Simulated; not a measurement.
Hf₃O₇: single-point calculation

The run: single-point calculation of Hf₃O₇ (slab, 10 atoms in the cell). Method and program: DFT, PBEsol, plane waves, PAW, spin-polarised.

The structure derives from an entry of the Crystallography Open Database. Some settings of this run were made unusual or wrong on purpose.

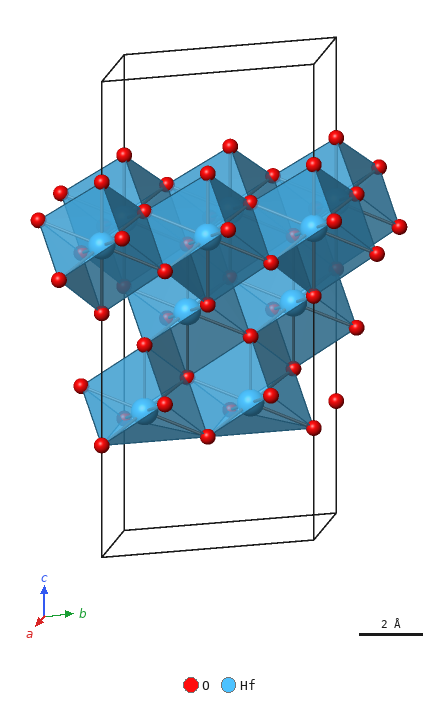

The structure (polyhedral view of the 1 × 2 repeat of the cell, with the vacuum cut short, seen slightly off an axis; polyhedra are completed across the faces of the cell). An atom can appear more than once, as a periodic image.

Input:
```yaml
crystal:
  lattice:
    - [3.5665804208, 0.0, 0.0]
    - [-1.7832902104, 3.088749249, 0.0]
    - [0.0, 0.0, 26.2802517979]
  atoms:
    - { symbol: O, position: [0.0, 0.0, 0.3234367793] }
    - { symbol: Hf, position: [0.6666666667, 0.3333333333, 0.3511391462] }
    - { symbol: O, position: [0.3333333333, 0.6666666667, 0.3788415133] }
    - { symbol: O, position: [0.6666666667, 0.3333333333, 0.4342462473] }
    - { symbol: Hf, position: [0.3333333333, 0.6666666667, 0.4613882094] }
    - { symbol: O, position: [0.0, 0.0, 0.4889874842] }
    - { symbol: O, position: [0.3333333333, 0.6666666667, 0.5455678537] }
    - { symbol: Hf, position: [0.0, 0.0, 0.573737748] }
    - { symbol: O, position: [0.6666666667, 0.3333333333, 0.6014736792] }
    - { symbol: O, position: [0.0, 0.0, 0.6532272448], spin: 2.0 }
basis:
  ecutwfc: 420
kpoints:
  mp_grid: { grid: [1, 1, 1] }
hamiltonian:
  xc: pbesol
scf:
  occupations: { method: gaussian, width: 0.05 }
  max_iter: 60
output:
  forces: true
  eigenvalues: true
magnetization:
  spin_polarized: true
efield:
  axis: 3
  dipole_correction: true
  ramp_width: 0.04
```

Launched with:
```bash
dft run input.yaml --threads 2 --pin off --max-ram 5120MiB --backend cpu --events-out ev --progress --plain --runs-dir out
```

The program's output:
```
Engine: dft, x86_64-unknown-linux-gnu
Pseudopotentials: kind: paw
Pseudopotential: O, paw, valence charge 6, recommended cutoff 420 eV (normal), O.paw
Pseudopotential: Hf, paw, valence charge 26, recommended cutoff 420 eV (normal), Hf.paw
Functional definition: PBEsol
  exchange = pbesol_x
  correlation = pbesol_c
Crystal: 10 atoms, lattice volume = 289.510 Å³
Basis set: ecut = 420 eV, 5577 PW (Γ), exchange–correlation on 48×48×360 points (8 copies of the dense FFT grid, shifted against one another)
Bands: 74, of which v1, the nominal top of the filled ones, is band 60 counted from 1 (59 counted from 0)
Symmetry: 6 space group operations
k-points: 1
Non-local potential: O, projectors of the file, l = 0: 2, l = 1: 2, l = 2: 1
Non-local potential: Hf, projectors of the file, l = 0: 3, l = 1: 2, l = 2: 2, l = 3: 3
PAW form: soft (Blöchl's): semilocal exchange-correlation on the pseudo side does not see the compensation charge
PAW frozen core: O, regenerated for the run's functional, and the local potential with it (the file was generated under x = pbe(κ = 0.804, μ = 0.2195149727645171), c = pbe(β = 0.06672455060314922))
PAW frozen core: Hf, regenerated for the run's functional, and the local potential with it (the file was generated under x = pbe(κ = 0.804, μ = 0.2195149727645171), c = pbe(β = 0.06672455060314922))
PAW one-centre angular grid: O, 110 points (default); XC on 64 Gauss nodes
PAW one-centre angular grid: Hf, 590 points (default); XC on 64 Gauss nodes
Initial density: superposition of atomic densities (neutral atoms: chi_scale 0, normalization atom)
Starting moments: Σ|m| = 2 μB on 1 of 10 sites
Initial wavefunctions: pseudopotential atomic-orbital guess
Functional: x = pbesol(κ = 0.804, μ = 0.12345679012345678), c = pbesol(β = 0.046)
SCF iter   1: F=—  HF=-50743.976738 eV  |F-HF|=—  |Δ(HF+E_count)|=         —  Δρ=6.11e-2 (↑5.56e-2 ↓6.11e-2)  dr2=4.21e1  dr2_m=5.20e-1  M=2.000 μB ∫|m|=2.042 μB  β_m=1.00  ethr=3.10e-3  p=-0.000 e·Å  D=-2.37e-7 V/Å  ΔV_dip=0.00 eV  dr2_dipole=5.06e-2  V_vac-E_F(+/−)=9.08/9.08 eV  ⟨swp⟩=6.0  Hψ=572  notcnv=0
Mixer restart at iter 1: flushing history
efield: sawtooth ramp at fractional position 0.9683 (placed from the atoms, in the widest stretch of the axis that holds none; the zero of the levels goes with the place), width 0.0400; the density the first Hamiltonian is built on has a dipole p = -0.000 e·Å; the dipole correction subtracts the counter field D = -2.37e-7 V/Å, which shifts the + side's vacuum level by +0.00 eV against the − side's; the planar-averaged density in the ramp window peaks in size at 9.0e-7 e/Å³
preconditioner: auto → Resta (q_TF=auto, 2.356 Å⁻¹)  ε∞=2.8  [insulator: Δε(μ)=0.988 eV  Ē_g=17.546 eV  σ=0.050 eV  W_gap=1.00  n_scr=72 (ndim 8)  ℏωp=23.3 eV  f_vac=0.590  D(μ)=0.00/eV (n_scr^D=0)  ε∞_Penn≈2.8  vacuum switching on, ρ_ref=2.2e-2 e/Å³]
spin=Collinear: Resta preconditioning applied to the charge; magnetization (m = ρ↑ − ρ↓) channel mixes plain (no charge-response kernel on spin).
SCF iter   2: F=—  HF=-50733.706901 eV  |F-HF|=—  |Δ(HF+E_count)|=    1.03e1  Δρ=2.23e-2 (↑2.23e-2 ↓2.15e-2)  dr2=6.21e0  dr2_m=5.65e-2  M=2.000 μB ∫|m|=2.045 μB  β_m=1.00  ethr=3.10e-3  p=0.044 e·Å  D=2.74e-2 V/Å  ΔV_dip=-0.72 eV  dr2_dipole=1.05e-2  V_vac-E_F(+/−)=8.06/8.77 eV  ⟨swp⟩=3.0  Hψ=321  notcnv=0  defer=12  κ⁻¹=1.0e0(r=1)
density mixer auto → broyden: gapped, with many states about μ (density of states about μ 0.73 of a free-electron gas's, 72 screened modes)
SCF iter   3: F=—  HF=-50732.376441 eV  |F-HF|=—  |Δ(HF+E_count)|=    1.33e0  Δρ=1.90e-2 (↑1.30e-2 ↓1.90e-2)  dr2=2.27e0  dr2_m=1.22e-1  M=2.000 μB ∫|m|=2.074 μB  β_m=1.00  ethr=3.10e-3  p=0.005 e·Å  D=3.31e-3 V/Å  ΔV_dip=-0.09 eV  dr2_dipole=2.55e-1  V_vac-E_F(+/−)=7.33/7.42 eV  ⟨swp⟩=2.0  Hψ=208  notcnv=0  defer=12  κ⁻¹=2.6e-2(r=2)
SCF iter   4: F=—  HF=-50732.463782 eV  |F-HF|=—  |Δ(HF+E_count)|=   8.73e-2  Δρ=1.01e-2 (↑1.00e-2 ↓1.01e-2)  dr2=7.74e-1  dr2_m=3.63e-3  M=2.000 μB ∫|m|=2.077 μB  β_m=1.00  ethr=1.89e-3  p=-0.080 e·Å  D=-5.00e-2 V/Å  ΔV_dip=1.31 eV  dr2_dipole=1.71e-4  V_vac-E_F(+/−)=8.13/6.81 eV  ⟨swp⟩=2.0  Hψ=201  notcnv=0  defer=12  κ⁻¹=1.6e-2(r=3)
SCF iter   5: F=—  HF=-50732.414853 eV  |F-HF|=—  |Δ(HF+E_count)|=   4.89e-2  Δρ=1.04e-2 (↑4.31e-3 ↓1.04e-2)  dr2=6.28e-1  dr2_m=6.75e-2  M=2.000 μB ∫|m|=2.094 μB  β_m=1.00  ethr=6.45e-4  p=-0.159 e·Å  D=-9.97e-2 V/Å  ΔV_dip=2.62 eV  dr2_dipole=6.77e-2  V_vac-E_F(+/−)=8.73/6.11 eV  ⟨swp⟩=3.0  Hψ=274  notcnv=0  defer=12  κ⁻¹=2.6e-3(r=4)
SCF iter   6: F=—  HF=-50732.413654 eV  |F-HF|=—  |Δ(HF+E_count)|=   1.20e-3  Δρ=4.46e-3 (↑2.39e-3 ↓4.46e-3)  dr2=1.58e-1  dr2_m=1.01e-2  M=2.000 μB ∫|m|=2.091 μB  β_m=1.00  ethr=5.23e-4  p=-0.147 e·Å  D=-9.16e-2 V/Å  ΔV_dip=2.41 eV  dr2_dipole=2.49e-2  V_vac-E_F(+/−)=8.48/6.08 eV  ⟨swp⟩=2.0  Hψ=183  notcnv=0  defer=12  κ⁻¹=1.7e-3(r=5)
SCF iter   7: F=—  HF=-50732.419947 eV  |F-HF|=—  |Δ(HF+E_count)|=         —  Δρ=1.24e-3 (↑9.44e-4 ↓1.24e-3)  dr2=1.59e-2  dr2_m=6.06e-4  M=2.000 μB ∫|m|=2.090 μB  β_m=1.00  ethr=1.31e-4  p=-0.130 e·Å  D=-8.13e-2 V/Å  ΔV_dip=2.14 eV  dr2_dipole=1.80e-3  V_vac-E_F(+/−)=8.36/6.22 eV  ⟨swp⟩=2.0  Hψ=219  notcnv=0  defer=12  κ⁻¹=1.7e-3(r=5)
SCF iter   8: F=—  HF=-50732.420249 eV  |F-HF|=—  |Δ(HF+E_count)|=   3.01e-4  Δρ=6.64e-4 (↑6.56e-4 ↓6.64e-4)  dr2=4.85e-3  dr2_m=1.80e-5  M=2.000 μB ∫|m|=2.090 μB  β_m=1.00  ethr=1.32e-5  p=-0.124 e·Å  D=-7.78e-2 V/Å  ΔV_dip=2.04 eV  dr2_dipole=8.68e-5  V_vac-E_F(+/−)=8.31/6.26 eV  ⟨swp⟩=2.0  Hψ=217  notcnv=0  defer=12  κ⁻¹=2.7e-5(r=6)
SCF iter   9: F=—  HF=-50732.425555 eV  |F-HF|=—  |Δ(HF+E_count)|=   5.31e-3  Δρ=8.47e-4 (↑2.27e-4 ↓8.47e-4)  dr2=6.16e-3  dr2_m=4.26e-4  M=2.000 μB ∫|m|=2.092 μB  β_m=1.00  ethr=4.04e-6  p=-0.119 e·Å  D=-7.44e-2 V/Å  ΔV_dip=1.96 eV  dr2_dipole=1.04e-3  V_vac-E_F(+/−)=8.23/6.28 eV  ⟨swp⟩=2.0  Hψ=249  notcnv=0  defer=12  κ⁻¹=5.6e-6(r=7)
SCF iter  10: F=—  HF=-50732.426705 eV  |F-HF|=—  |Δ(HF+E_count)|=   1.15e-3  Δρ=2.90e-4 (↑1.19e-4 ↓2.90e-4)  dr2=5.98e-4  dr2_m=6.11e-5  M=2.000 μB ∫|m|=2.092 μB  β_m=1.00  ethr=4.04e-6  p=-0.123 e·Å  D=-7.70e-2 V/Å  ΔV_dip=2.02 eV  dr2_dipole=5.84e-5  V_vac-E_F(+/−)=8.26/6.23 eV  ⟨swp⟩=2.0  Hψ=175  notcnv=0  defer=12  κ⁻¹=1.4e-6(r=8)
SCF iter  11: F=—  HF=-50732.426764 eV  |F-HF|=—  |Δ(HF+E_count)|=   5.89e-5  Δρ=1.46e-4 (↑7.79e-5 ↓1.46e-4)  dr2=1.92e-4  dr2_m=1.12e-5  M=2.000 μB ∫|m|=2.092 μB  β_m=1.00  ethr=4.98e-7  p=-0.124 e·Å  D=-7.73e-2 V/Å  ΔV_dip=2.03 eV  dr2_dipole=2.19e-5  V_vac-E_F(+/−)=8.26/6.23 eV  ⟨swp⟩=2.0  Hψ=189  notcnv=0  defer=12  κ⁻¹=2.2e-6(r=8)
SCF iter  12: F=—  HF=-50732.426779 eV  |F-HF|=—  |Δ(HF+E_count)|=   1.52e-5  Δρ=5.14e-5 (↑3.97e-5 ↓5.14e-5)  dr2=2.48e-5  dr2_m=9.02e-7  M=2.000 μB ∫|m|=2.092 μB  β_m=1.00  ethr=1.60e-7  p=-0.124 e·Å  D=-7.75e-2 V/Å  ΔV_dip=2.04 eV  dr2_dipole=3.41e-6  V_vac-E_F(+/−)=8.27/6.23 eV  ⟨swp⟩=2.0  Hψ=231  notcnv=0  defer=12  κ⁻¹=2.7e-6(r=8)
SCF iter  13: F=—  HF=-50732.426788 eV  |F-HF|=—  |Δ(HF+E_count)|=   8.98e-6  Δρ=2.91e-5 (↑2.22e-5 ↓2.91e-5)  dr2=5.21e-6  dr2_m=2.35e-7  M=2.000 μB ∫|m|=2.092 μB  β_m=1.00  ethr=2.06e-8  p=-0.124 e·Å  D=-7.76e-2 V/Å  ΔV_dip=2.04 eV  dr2_dipole=1.06e-7  V_vac-E_F(+/−)=8.27/6.23 eV  ⟨swp⟩=2.0  Hψ=255  notcnv=0  defer=12  κ⁻¹=1.4e-6(r=8)
SCF iter  14: F=—  HF=-50732.426790 eV  |F-HF|=—  |Δ(HF+E_count)|=   2.27e-6  Δρ=1.64e-5 (↑1.32e-5 ↓1.64e-5)  dr2=1.51e-6  dr2_m=1.09e-7  M=2.000 μB ∫|m|=2.092 μB  β_m=1.00  ethr=4.34e-9  p=-0.124 e·Å  D=-7.75e-2 V/Å  ΔV_dip=2.04 eV  dr2_dipole=6.34e-8  V_vac-E_F(+/−)=8.27/6.23 eV  ⟨swp⟩=2.0  Hψ=216  notcnv=0  defer=12  κ⁻¹=2.2e-6(r=8)
SCF iter  15: F=—  HF=-50732.426791 eV  |F-HF|=—  |Δ(HF+E_count)|=   6.63e-7  Δρ=7.65e-6 (↑5.32e-6 ↓7.65e-6)  dr2=2.62e-7  dr2_m=1.61e-8  M=2.000 μB ∫|m|=2.092 μB  β_m=1.00  ethr=1.26e-9  p=-0.124 e·Å  D=-7.75e-2 V/Å  ΔV_dip=2.04 eV  dr2_dipole=5.34e-9  V_vac-E_F(+/−)=8.27/6.24 eV  ⟨swp⟩=2.0  Hψ=208  notcnv=0  defer=12  κ⁻¹=5.6e-6(r=8)
SCF iter  16: F=—  HF=-50732.426791 eV  |F-HF|=—  |Δ(HF+E_count)|=   1.13e-7  Δρ=2.30e-6 (↑2.04e-6 ↓2.30e-6)  dr2=2.84e-8  dr2_m=4.25e-10  M=2.000 μB ∫|m|=2.092 μB  β_m=1.00  ethr=2.18e-10  p=-0.124 e·Å  D=-7.75e-2 V/Å  ΔV_dip=2.04 eV  dr2_dipole=2.12e-9  V_vac-E_F(+/−)=8.27/6.24 eV  ⟨swp⟩=2.0  Hψ=244  notcnv=0  defer=12  κ⁻¹=1.2e-6(r=8)
SCF iter  17: F=—  HF=-50732.426791 eV  |F-HF|=—  |Δ(HF+E_count)|=   3.49e-8  Δρ=4.03e-6 (↑1.05e-6 ↓4.03e-6)  dr2=1.10e-7  dr2_m=8.95e-9  M=2.000 μB ∫|m|=2.092 μB  β_m=1.00  ethr=2.36e-11  p=-0.124 e·Å  D=-7.75e-2 V/Å  ΔV_dip=2.04 eV  dr2_dipole=1.11e-8  V_vac-E_F(+/−)=8.27/6.24 eV  ⟨swp⟩=2.0  Hψ=268  notcnv=0  defer=12  κ⁻¹=5.0e-7(r=8)
SCF iter  18: F=-50732.426791 eV  HF=-50732.426791 eV  |F-HF|=6.69e-9  |Δ(HF+E_count)|=   2.34e-9  Δρ=1.19e-6 (↑5.08e-7 ↓1.19e-6)  dr2=1.00e-8  dr2_m=7.41e-10  M=2.000 μB ∫|m|=2.092 μB  ethr=2.36e-11  p=-0.124 e·Å  D=-7.75e-2 V/Å  ΔV_dip=2.04 eV  dr2_dipole=1.04e-9  V_vac-E_F(+/−)=8.27/6.23 eV  ⟨swp⟩=13.5  Hψ=678  notcnv=0
SCF 1 converged in 18 iterations: F = -50732.426791 eV  dr2 = 1.00e-8
  greatest PAW one-centre occupation: 0.999 electrons in one spin orbital (limit 2), on the Hf atom at site 1 (counted from 0), in its partial waves of l = 3
```

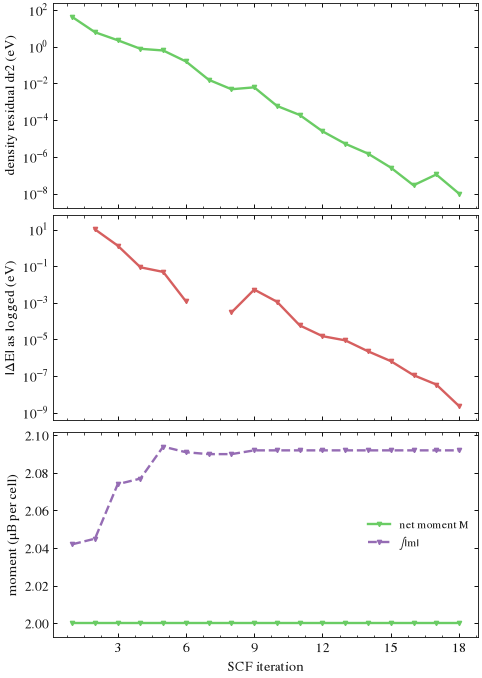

Convergence of the self-consistent field: density residual dr2, size of the energy change and magnetic moment against the SCF iteration. The residual comes down, with one marked jump up, by a factor of about 4, at step 17. The net moment stays at 2.0 μB per cell.

```
this state was not tested for a lower state beside it, because the mixer in use, unlike msr1, does not test its closes by its own steps (another_mixer; see scf.mixing.algorithm and scf.lower_state_search)
SCF converged after 18 iterations
Magnetization: 2.0000 μB (61.0000 up, 59.0000 down)
Absolute magnetization: 2.0971 μB (∫|ρ↑−ρ↓|, with the PAW one-centre terms)
Spin contamination: 0.0095 ħ² per cell (⟨S²⟩ above its minimum at these occupations)
Per-site moments (μB) at R_I (Å): [(0.0028572716484016694, 0.9009311596798958), (8.685342100654412e-5, 0.9009311596798958), (0.004483613324901055, 0.8948560329195014), (0.01326174966925253, 0.8989243652906881), (-0.00012411907067556749, 0.8948560329195014), (0.029175607669449915, 0.900559249208911), (0.12341181245127474, 0.9026332343676069), (-0.0058052420466465455, 0.8617141463668508), (0.28407685318017395, 0.9010525107421408), (1.3384937764496656, 0.8617141463668508)]
Free energy (F): -50732.426791 eV
Harris-Foulkes:  -50732.426791 eV  (|F-HF|=6.69e-9)
Internal energy: -50732.426791 eV  (E = F + TS)
E sigma→0 (E₀):  -50732.426791 eV
Fermi energy:    0.900626 eV
Dipole field:    D = -0.077489 V/Å  (p = -0.123977 e·Å, saw-weighted, corrected)
Work function:   Φ+ = 8.2719 eV   Φ− = 6.2354 eV
Levels:          The Fermi level and band energies are counted from a zero that moves with the ramp; work functions are not
--- Per-component energies (eV) ---
  E_band       = -1592.407666
  E_kinetic    = 2467.142978
  E_local      = -239415.687532  (includes V_loc(G=0)·N_el)
  E_nonlocal   = -3375.695702
  E_hartree    = 118072.497329
  E_xc         = -1396.503430
  E_vxc        = -1444.230636  (∫ρ·V_xc dr)
  E_paw        = -21477.294826  (= ΣΔE_a)
  E_vpaw       = 4035.142336  (= ΣTr[D̂ρ^β])
  E_aug_tail   = 0.016962  (compensation charges beyond the density's cutoff)
  E_efield     = 0.004803  (sawtooth field / dipole correction)
  E_vefield    = -4.067862  (∫n·V_field dr)
  E_ewald      = 94389.092336
  E_core_change = 4.000290  (= ΣΔE_core)
  E_smearing   = -0.000000  (= −TS)
  E_closure    = -0.000000  (closes the sum)
  Σ components = -50732.426791   (vs F -50732.426791, Δ=0.00e0)
--- Forces (eV/Å), atoms counted from 1 ---
  atom   1  O      0.00000000     0.00000000     1.92644099
  atom   2  Hf     0.00000000     0.00000000     0.49986528
  atom   3  O      0.00000000    -0.00000000     0.67825539
  atom   4  O     -0.00000000     0.00000000    -0.79096357
  atom   5  Hf     0.00000000    -0.00000000     0.05565961
  atom   6  O     -0.00000000     0.00000000    -0.24996351
  atom   7  O      0.00000000     0.00000000     0.30022820
  atom   8  Hf    -0.00000000    -0.00000000    -1.24810122
  atom   9  O     -0.00000000    -0.00000000    -0.77240484
  atom  10  O     -0.00000000    -0.00000000    -0.39903272
  max |Σ_I F_I| component: 1.64e-5 eV/Å
--- Band table (eV) ---
  k-point 0 ↑: bands = ["-60.3226", "-60.0567", "-59.6511", "-29.3408", "-28.9693", "-28.7344", "-28.7344", "-28.5987", "-28.5840", "-28.5840", "-28.1783", "-28.1783", "-17.7949", "-17.2519", "-16.7137", "-16.5246", "-15.4795", "-14.9362", "-14.8270", "-10.3009", "-10.2917", "-10.2917", "-10.2546", "-10.2546", "-10.0715", "-10.0256", "-9.9798", "-9.9798", "-9.9622", "-9.9622", "-9.9566", "-9.8337", "-9.7717", "-9.5891", "-9.5891", "-9.5777", "-9.5656", "-9.5656", "-9.4407", "-9.3625", "-4.5105", "-4.5105", "-4.1680", "-3.8832", "-3.8832", "-3.6140", "-3.6140", "-2.9544", "-2.0942", "-2.0942", "-1.9415", "-1.6909", "-1.0979", "-0.7944", "-0.7944", "-0.6461", "-0.1391", "-0.1391", "0.1905", "0.1905", "0.2146", "4.8650", "4.8650", "5.2068", "5.3131", "5.3131", "5.7375", "5.7375", "7.0525", "7.5863", "7.9230", "8.2883", "8.5536", "8.6534"]
  k-point 0 ↓: bands = ["-60.3225", "-60.0570", "-59.6591", "-29.3406", "-28.9695", "-28.7343", "-28.7343", "-28.6001", "-28.5839", "-28.5839", "-28.1827", "-28.1827", "-17.6922", "-16.8546", "-16.5832", "-15.4187", "-14.9530", "-14.8486", "-13.9842", "-10.3008", "-10.2916", "-10.2916", "-10.2545", "-10.2545", "-10.0714", "-10.0254", "-9.9790", "-9.9790", "-9.9621", "-9.9621", "-9.9561", "-9.8333", "-9.7710", "-9.5810", "-9.5810", "-9.5682", "-9.5653", "-9.5653", "-9.4391", "-9.3507", "-4.4617", "-4.4617", "-4.1268", "-3.7371", "-3.7371", "-3.4682", "-3.4682", "-2.8347", "-1.8511", "-1.1100", "-0.9394", "-0.7223", "-0.7223", "-0.5747", "-0.0924", "-0.0924", "0.1750", "0.1750", "0.5719", "1.2319", "1.2319", "4.8789", "4.8789", "5.2098", "5.3327", "5.3327", "5.9441", "5.9441", "7.0653", "7.6483", "7.9456", "8.3895", "8.5658", "8.7037"]
```

What the run reported:

```json
{"quantity": "outcome", "value": "converged"}
{"quantity": "electrons treated", "value": "120"}
{"quantity": "free energy", "value": "−50732.4268 eV"}
{"quantity": "Fermi energy", "value": "0.901 eV"}
{"quantity": "gap on the k-point mesh", "value": "0.66 eV"}
{"quantity": "net moment of the cell", "value": "2.00 μB"}
{"quantity": "integrated absolute moment", "value": "2.10 μB"}
{"quantity": "largest force (length of the vector)", "value": "1.926 eV/Å"}
{"quantity": "hardware", "value": "2 threads of Intel Xeon (Granite Rapids), 32 GiB of memory available, shared host"}
{"quantity": "wall time", "value": "2.6 s (CPU time 4.7 s)"}
{"quantity": "peak memory", "value": "0.53 GiB"}
```

Diagnosis:

This input holds a deliberate fault: one k-point for a small cell (`kpoints.mp_grid.grid`). One point cannot sample the zone of a small cell. The run converged all the same; its numbers are those of the faulty input and shouldn't be used. Warnings of the run: the state was not tested for a lower one. So coarse a mesh can miss the band edges, so the true gap of this method can be much smaller, or zero.
